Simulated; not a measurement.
**TeWSe (model structure): what the settings do to the optical spectrum**

Settings are changed, step by step, from a base run on TeWSe (model structure). The cell was made here by substitution or stacking, whether or not such a phase is known.

Main program and level: unnamed code; DFT, PBE, plane-wave PAW, default files, scalar-relativistic, independent-particle optical response without local fields.

## 1. Starting point

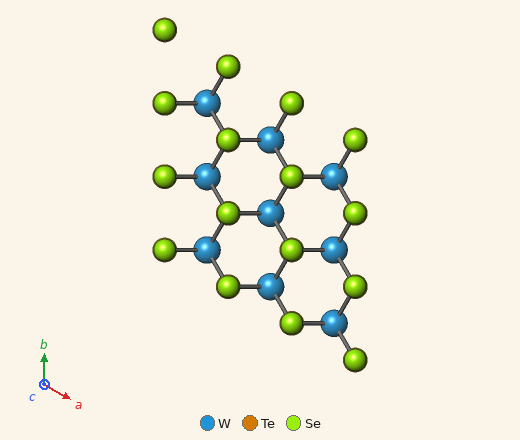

The starting structure, seen from above (tungsten blue, tellurium orange, selenium green). 3×3×1 cells are drawn. Bonds to atoms that aren't drawn are left out. Some periodic images of atoms are drawn too.

The cell holds 3 atoms: 1 W, 1 Te and 1 Se. Cell: a = 3.429 Å, b = 3.429 Å, c = 30.708 Å, α = 90.0°, β = 90.0°, γ = 120.0°. The Te of the upper face replaced by Se in a single layer of Te2W. Vacuum lies along c. The height across the vacuum is the one that the program set for its solve, not the one typed.

## 2. Relaxation

The structure was built or cut out here, so it is relaxed before any spectrum is computed.

This step: DFT, PBE, plane-wave PAW, default files, scalar-relativistic, relaxation.

File input.yaml:

```yaml
crystal:
  lattice:
    - [3.42890191, 0.0, 0.0]
    - [-1.71445096, 2.96951616, 0.0]
    - [0.0, 0.0, 19.58657358]
  atoms:
    - { symbol: W, position: [0.66666667, 0.33333333, 0.5] }
    - { symbol: Te, position: [0.0, 0.0, 0.41182941] }
    - { symbol: Se, position: [0.0, 0.0, 0.58817059] }
  periodic: [true, true, false]
kpoints:
  mp_grid: { grid: [8, 8, 1] }
scf:
  occupations: { method: fermi_dirac, width: 0.05 }
hamiltonian:
  xc: pbe
  pseudopotentials: { kind: paw }
output:
  forces: true
  stress: true
relax:
  f_tol: 0.02
  max_steps: 50
  cell: {}
```

Started as:

```console
> dft run input.yaml --threads 4 --pin off --max-ram 8192MiB --backend cpu --events-out ev --progress --plain --runs-dir out
```

Numbers of over 12 decimals in the logs are rounded to 6 here.

Log:

```text
[...]
cell:  # Å, volume = 314.2129 Å³
    - [3.437336, 2.8938520920458438e-9, 0]
    - [-1.718668, 2.976821, 0]
    - [0, 0, 30.707839]
  atoms:
    - { symbol: W, position: [0.666667, 0.333333, 0.321620] }
    - { symbol: Te, position: [2.0559685587593038e-17, -6.167905696957429e-17, 0.260640] }
    - { symbol: Se, position: [2.0559685587593038e-17, -6.167905696957429e-17, 0.374495] }
[key lines of the parts left out:]
SCF converged after 8 iterations
Free energy (F): -22834.706123 eV
Fermi energy:    -4.243200 eV
P = ½ c Tr σ = -0.0026 N/m
```

It took 18 s on 4 threads of Intel Xeon Platinum 8259CL at 2.50GHz (Skylake/Cascade Lake), shared host; peak memory 0.7 GiB.

With the open boundary the program solves in a cell lengthened to 30.7 Å along the normal; volumes below are of that cell.

The steps of the relaxation:

```csv
step,energy less that of the first step (eV),largest force component (eV/Å),volume (Å³)
1,0.0000,3.3019,312.67
2,0.1135,3.4396,314.77
3,-0.1990,0.5620,315.23
4,-0.2113,0.1511,315.93
5,-0.2124,0.0513,313.76
6,-0.2125,0.0004,314.21
7*,-0.2125,0.0004,314.21
```

Relaxation steps marked * repeat the geometry before them on a plane-wave basis chosen anew for their cell, so energy and pressure can jump there. Relaxation step 2 was tried and not accepted.

The run keeps the 6 symmetry operations that it works with, so distortions that break them were not tested.

```csv
cell as run,before,after,change
a (Å),3.429,3.437,+0.2 %
b (Å),3.429,3.437,+0.2 %
```

The atoms that moved most (Å, along periodic axes as changes of fractional coordinates times the final cell, across vacuum about the mean position):

```csv
atom,dx,dy,dz,length
W1,0.000,0.000,0.083,0.083
Te2,0.000,0.000,-0.063,0.063
Se3,0.000,0.000,-0.020,0.020
```

Final coordinates:

```xyz
3
Lattice="3.4373 0.0000 0.0000 -1.7187 2.9768 0.0000 0.0000 0.0000 30.7078" Properties=species:S:1:pos:R:3
W     1.7187    0.9923    9.8762
Te    0.0000    0.0000    8.0037
Se    0.0000    0.0000   11.4999
```

The relaxation ends with a largest force component of 3.8e-4 eV/Å.

## 3. Spectrum

The spectrum is a sum over vertical transitions between filled and empty bands at the fixed density, so many empty bands are needed.

This step: DFT, PBE, plane-wave PAW, default files, scalar-relativistic, independent-particle optical response without local fields.

File input.yaml:

```yaml
crystal:
  lattice:
    - [3.4373363471, 2.9e-09, 0.0]
    - [-1.7186681761, 2.9768205965, 0.0]
    - [0.0, 0.0, 30.7078389945]
  atoms:
    - { symbol: W, position: [0.6666666667, 0.3333333333, 0.3216197213] }
    - { symbol: Te, position: [0.0, 0.0, 0.2606399228] }
    - { symbol: Se, position: [0.0, 0.0, 0.3744947656] }
  periodic: [true, true, false]
kpoints:
  mp_grid: { grid: [8, 8, 1] }
scf:
  occupations: { method: fixed }
hamiltonian:
  xc: pbe
  pseudopotentials: { kind: paw }
output:
  optics:
    e_range: [0, 15]
    de: 0.05
    sigma: 0.15
    nscf_kmesh: { grid: [21, 21, 1] }
    bands: { spectra_wanted_up_to: 15 }
```

Log:

```text
[...]
Crystal: 3 atoms, lattice volume = 314.213 Å³
Basis set: ecut = 420 eV, 6091 PW (Γ)
Bands: 28, of which v1, the nominal top of the filled ones, is band 23 counted from 1 (22 counted from 0)
[...]
k-points: 10 of 64 (time reversal used)
[...]
SCF 1 converged in 13 iterations: F = -22834.706124 eV  dr2 = 7.00e-13
[...]
SCF converged after 13 iterations
Free energy (F): -22834.706124 eV
[...]
Fermi energy:    -5.043883 eV
[...]
(head of the table of spectra)
# eps_inf(xx yy zz) = 4.685645 4.685645 2.859961
# eps_inf_bands = all
# eps_inf_summed_bands(xx yy zz) = 4.666714 4.666714 2.842241
# eps_inf_completed(xx yy zz) = 4.685645 4.685645 2.859961
# k_sum = mesh_cells
# eps2_relative_error = 0.0096
# eps_inf_relative_error = 0.0038
# f_sum_n_eff(xx yy zz) = 26.513752 26.513752 26.678061 of n_electrons = 46.000000
# f_sum_n_eff_momentum_only(xx yy zz) = 20.219519 20.219519 20.370420
# n_bands = 84
# n_bands_set_by = photon_energy
# valid_up_to_ev = 22.523005
# evaluated_top_ev = 98.550000
# all_electron_strengths = true
# band_completion = completed
# lanczos_steps = 7
# wanted_up_to_ev = 15.000000
# change_inside_cells = 0.0004 (estimated)
```

It took 86 s on 4 threads; peak memory 1.7 GiB.

Numbers from this step:

| Property | Result |
| --- | --- |
| static polarisability along x | 9.006 Å |
| onset (0.5 % absorbance, or the direct gap if higher) | 1.350 eV |
| strongest absorbance peak | 3.756 eV |
| peak absorbance | 21.45 % |
| least direct gap on the mesh | 1.350 eV |
| bands summed | 84 |
| spectra valid up to | 22.52 eV |
| program's estimate of the k-sum error in Im epsilon | 0.96 % |
| electrons in the f-sum | 26.51 |

The absorbance of the free sheet, E ∥ x or y has structure finer than the step of the table below, so its rows give means over 1 eV, whole bins alone (the curve runs from 0 to 15 eV). Peaks (eV: height): 2.1: 13.9, 3.0: 20.6, 3.8: 21.4, 4.5: 19.5, 5.7: 18.7, 9.2: 14.4.

Absorbance of the free sheet, E ∥ x or y against photon energy; means over each step:

```csv
photon energy (eV),"absorbance of the free sheet, E ∥ x or y (%)"
1,0.672
2,9.10
3,16.8
4,18.3
5,16.4
6,14.8
7,9.93
8,10.6
9,13.0
10,12.3
11,9.73
12,8.02
13,7.12
14,5.80
```

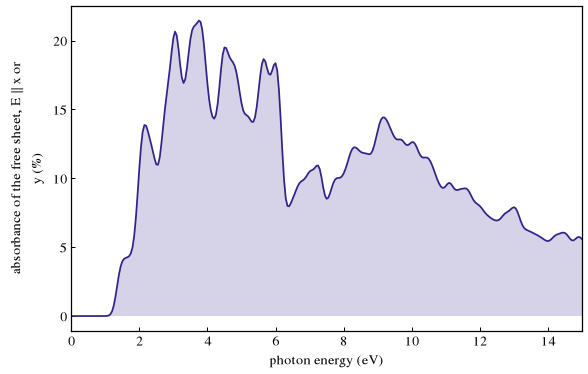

Absorbance of the free sheet, E ∥ x or y, plotted against photon energy.

## 4. Sum at the mesh points, 19×19×1

How good is the plain sum over mesh points?

input.yaml, as its differences from that of step 3:

```diff
@@ -22,3 +22,4 @@
     sigma: 0.15
-    nscf_kmesh: { grid: [21, 21, 1] }
+    nscf_kmesh: { grid: [19, 19, 1] }
+    kdotp_interpolation: "off"
     bands: { spectra_wanted_up_to: 15 }
```

Log:

```text
[...]
Crystal: 3 atoms, lattice volume = 314.213 Å³
Basis set: ecut = 420 eV, 6091 PW (Γ)
Bands: 28, of which v1, the nominal top of the filled ones, is band 23 counted from 1 (22 counted from 0)
[...]
k-points: 10 of 64 (time reversal used)
[...]
SCF 1 converged in 13 iterations: F = -22834.706124 eV  dr2 = 7.00e-13
[...]
SCF converged after 13 iterations
Free energy (F): -22834.706124 eV
[...]
Fermi energy:    -5.043883 eV
[...]
(head of the table of spectra)
# eps_inf(xx yy zz) = 4.685461 4.685461 2.859972
# eps_inf_bands = all
# eps_inf_summed_bands(xx yy zz) = 4.666517 4.666517 2.842250
# eps_inf_completed(xx yy zz) = 4.685461 4.685461 2.859972
# k_sum = mesh_points (output.optics.kdotp_interpolation: off)
# eps_inf_relative_error = 0.0014
# f_sum_n_eff(xx yy zz) = 26.515696 26.515696 26.682733 of n_electrons = 46.000000
# f_sum_n_eff_momentum_only(xx yy zz) = 20.219856 20.219856 20.370472
# n_bands = 84
# n_bands_set_by = photon_energy
# valid_up_to_ev = 22.533779
# evaluated_top_ev = 98.500000
# all_electron_strengths = true
# band_completion = completed
# lanczos_steps = 6
# wanted_up_to_ev = 15.000000
```

Elapsed: 47 s, on 4 threads; peak memory 1.4 GiB; 3 min of CPU time.

This step gave:

- least direct gap on the mesh: 1.423 eV
- spectra valid up to: 22.53 eV
- electrons in the f-sum: 26.52

The sum runs over mesh points 0.11 Å⁻¹ apart with no interpolation, so peaks are partly noise of the mesh and static values carry its error.

The absorbance of the free sheet has structure finer than the step of the table below, so its rows give means over 0.5 eV, whole bins alone (the curve runs from 0 to 15 eV). Peaks (eV: height): base run 2.15: 13.9, 3.05: 20.6, 3.75: 21.4, 4.50: 19.5, 5.65: 18.7, 9.15: 14.4; sum at the mesh points, 19×19×1 2.15: 14.1, 3.05: 20.6, 3.50: 21.4, 4.50: 19.0, 5.65: 18.8, 7.25: 11.3, 9.15: 14.2.

The runs together. The absorbance of the free sheet by photon energy; means over each step:

```csv
photon energy (eV),base run (%),"sum at the mesh points, 19×19×1 (%)"
0.5,0,0
1.0,0.0905,0.0714
1.5,3.38,3.35
2.0,9.99,10.1
2.5,12.3,12.2
3.0,18.5,18.5
3.5,19.5,19.5
4.0,17.4,17.6
4.5,18.1,18.0
5.0,16.0,16.0
5.5,16.3,16.4
6.0,16.4,16.4
6.5,8.80,8.78
7.0,10.4,10.4
7.5,9.43,9.31
8.0,10.7,10.8
8.5,12.0,11.9
9.0,13.3,13.2
9.5,13.2,13.4
10.0,12.4,12.2
10.5,11.1,11.2
11.0,9.50,9.29
11.5,9.16,9.41
12.0,7.94,7.81
12.5,7.11,7.09
13.0,7.53,7.64
13.5,6.12,6.08
14.0,5.62,5.56
14.5,5.86,5.93
```

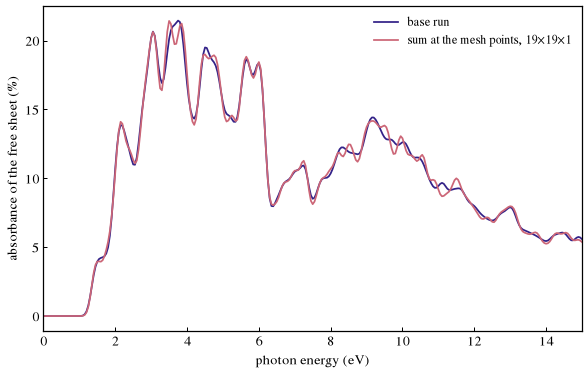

Absorbance of the free sheet, plotted against photon energy.

The static polarisability stays at 9.01 Å and the least direct gap goes from 1.35 to 1.42 eV, in 55 % of the base run's time.

## 5. Norm-conserving files

Norm-conserving potentials need a higher cutoff and treat the core region otherwise than PAW, so they check the potentials.

This step: DFT, PBE, plane waves, norm-conserving files, scalar-relativistic, independent-particle optical response without local fields.

input.yaml, as its differences from that of step 4:

```diff
@@ -16,3 +16,3 @@
   xc: pbe
-  pseudopotentials: { kind: paw }
+  pseudopotentials: { kind: nc }
 output:
@@ -22,4 +22,3 @@
     sigma: 0.15
-    nscf_kmesh: { grid: [19, 19, 1] }
-    kdotp_interpolation: "off"
+    nscf_kmesh: { grid: [21, 21, 1] }
     bands: { spectra_wanted_up_to: 15 }
```

Log:

```text
[...]
Crystal: 3 atoms, lattice volume = 314.213 Å³
Basis set: ecut = 1170.089609 eV, 28791 PW (Γ)
Bands: 28, of which v1, the nominal top of the filled ones, is band 23 counted from 1 (22 counted from 0)
[...]
k-points: 10 of 64 (time reversal used)
[...]
SCF 1 converged in 10 iterations: F = -8327.395598 eV  dr2 = 7.18e-9
[...]
SCF converged after 10 iterations
Free energy (F): -8327.395598 eV
[...]
Fermi energy:    -5.050943 eV
[...]
(head of the table of spectra)
# eps_inf(xx yy zz) = 4.694392 4.694392 2.865445
# eps_inf_bands = all
# eps_inf_summed_bands(xx yy zz) = 4.672282 4.672282 2.844554
# eps_inf_completed(xx yy zz) = 4.694392 4.694392 2.865445
# k_sum = mesh_cells
# eps2_relative_error = 0.0097
# eps_inf_relative_error = 0.0039
# f_sum_n_eff(xx yy zz) = 27.429027 27.429027 27.578421 of n_electrons = 46.000000
# f_sum_n_eff_momentum_only(xx yy zz) = 26.506496 26.506496 26.594297
# n_bands = 85
# n_bands_set_by = photon_energy
# valid_up_to_ev = 22.699454
# evaluated_top_ev = 99.200000
# band_completion = completed
# lanczos_steps = 11
# wanted_up_to_ev = 15.000000
# change_inside_cells = 0.0004 (estimated)
```

It took 6.1 min on 4 threads; peak memory 5.6 GiB.

Read-outs, printed or worked out from the files:

```
static polarisability along x                         : 9.028 Å
onset (0.5 % absorbance, or the direct gap if higher) : 1.349 eV
strongest absorbance peak                             : 3.751 eV
peak absorbance                                       : 21.50 %
least direct gap on the mesh                          : 1.349 eV
bands summed                                          : 85
spectra valid up to                                   : 22.70 eV
program's estimate of the k-sum error in Im epsilon   : 0.97 %
electrons in the f-sum                                : 27.43
```

The absorbance of the free sheet has structure finer than the step of the table below, so its rows give means over 1 eV, whole bins alone (the curve runs from 0 to 15 eV). Peaks (eV: height): base run 2.1: 13.9, 3.0: 20.6, 3.8: 21.4, 4.5: 19.5, 5.7: 18.7, 9.2: 14.4; norm-conserving files 2.1: 13.9, 3.0: 20.6, 3.8: 21.5, 4.5: 19.5, 5.7: 18.7, 9.2: 14.5.

The runs together. Absorbance of the free sheet against photon energy; means over each step:

```csv
photon energy (eV),base run (%),norm-conserving files (%)
1,0.672,0.677
2,9.10,9.12
3,16.8,16.9
4,18.3,18.3
5,16.4,16.4
6,14.8,14.8
7,9.93,9.98
8,10.6,10.7
9,13.0,12.9
10,12.3,12.2
11,9.73,9.66
12,8.02,7.97
13,7.12,7.07
14,5.80,5.73
```

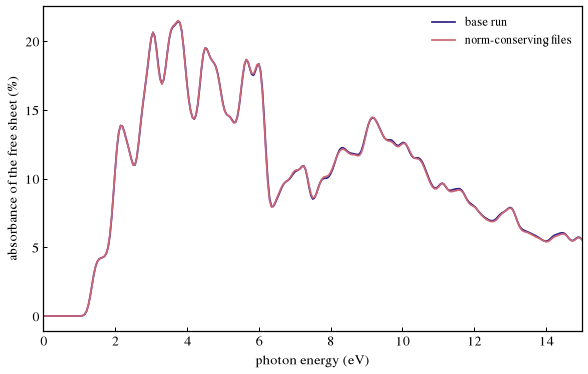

Absorbance of the free sheet against photon energy.

The static polarisability goes from 9.01 to 9.03 Å, the least direct gap stays at 1.35 eV, the onset stays at 1.35 eV and the strongest peak hardly moves (3.756 to 3.751 eV), at 4.2 times the base run's time.

## 6. Runs side by side

Times are for 4 threads of Intel Xeon Platinum 8259CL at 2.50GHz (Skylake/Cascade Lake), shared host. The series side by side:

```csv
no.,run,least direct gap on the mesh (eV),static polarisability along x (Å),time,memory (GiB)
1,spectrum,1.350,9.006,86 s,1.7
2,"sum at the mesh points, 19×19×1 (k not converged)",1.423,9.006,47 s,1.4
3,norm-conserving files,1.349,9.028,6.1 min,5.6
```

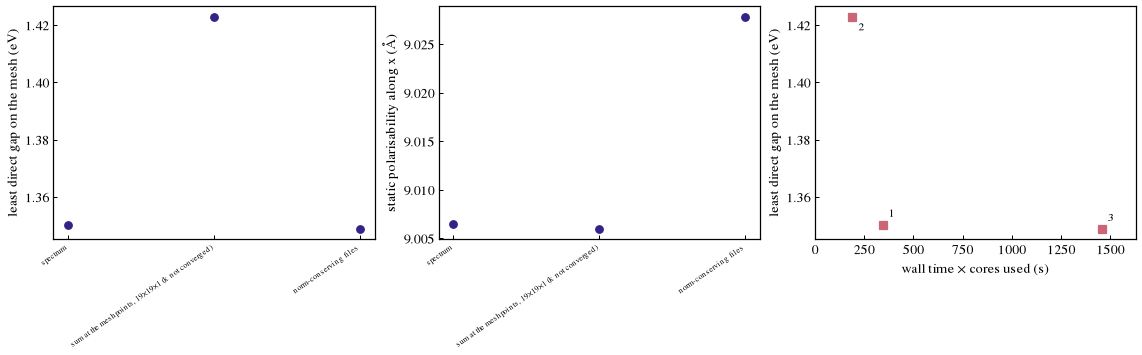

The series as plots; the last panel sets the first result against cost, with the runs numbered as in the table.

## 7. What came out

| Item | Value |
| --- | --- |
| static polarisability along x | 9.01 Å |
| onset (0.5 % absorbance, or the direct gap if higher) | 1.35 eV |
| strongest absorbance peak | 3.76 eV |
| peak absorbance | 21.4 % |

**Reading.** The static polarisability changes by under 1 % in “norm-conserving files” and “sum at the mesh points, 19×19×1”. Lines 0.15 eV wide carry a tail of absorption under the direct gap, past the threshold already at 1.22 eV. Across the runs of step 6 the least direct gap on the mesh runs from 1.35 eV (norm-conserving files) to 1.42 eV (sum at the mesh points, 19×19×1 (k not converged)), while the wall time spans a factor of 7.7. Excitons and phonon-assisted transitions are missing, and so are local fields; PBE gaps are as a rule too small, which pulls the onset down and the polarisability up. In the base run ε includes the program's bounded estimate of what the bands above those summed add. Spin-orbit coupling is left out although heavy atoms are present. In the base run the cell is 30.7 Å high, and the in-plane polarisability is (ε − 1) times that height over 4π; a run in another cell uses its own height.

[Logs are printed without paths, hosts, clocks, repeated set-up lines and the standing remarks that a program may print on its own settings, such as how far it seeks lower states.]

[Hosts, paths, dates, database ids (printed as entryN), source tags and the programs' standing remarks are cut or masked in the printed files.]
